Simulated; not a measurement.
# Relaxation around a Cu interstitial in AlP

A Cu interstitial in AlP, a crystal with space group F4̄3m: charge state +2, in a supercell of 55 atoms whose total spin moment was set to 1 μB. The atoms were relaxed with r²SCAN.

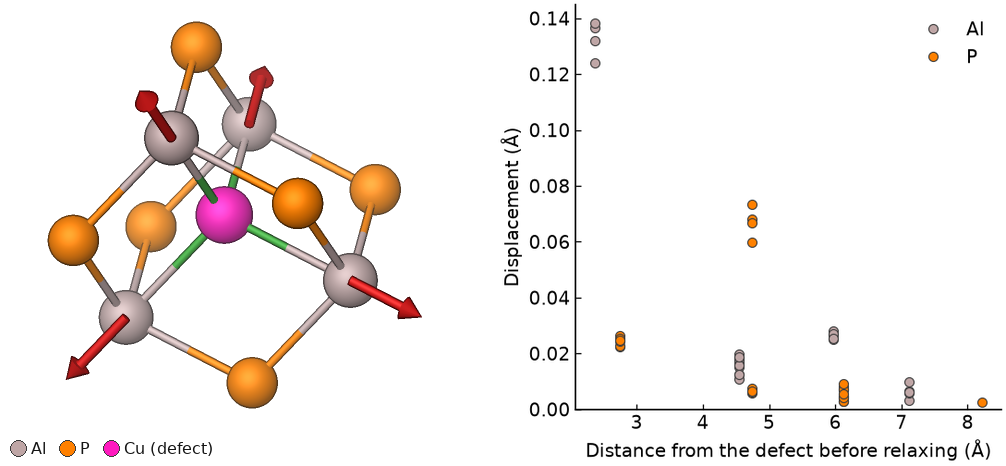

Left: the surroundings of the defect before relaxing, with arrows 11 times as long as the displacements. Right: how far each other atom moves.

The nearest neighbours of the Cu atom are four Al. Their distance from it grows from 2.37 to 2.50 Å on average. The largest displacement of another atom is 0.14 Å; beyond 5.8 Å, half the shortest distance between a defect and its periodic image, no atom moves by more than 0.03 Å.

Measured cost: 13 min on 4 threads of Arm Neoverse V1, shared host (relaxation of atoms, r2SCAN, spin-polarised, Al27CuP27, 55 atoms, charge +2, k-mesh 2×2×2, cutoff 500 eV).
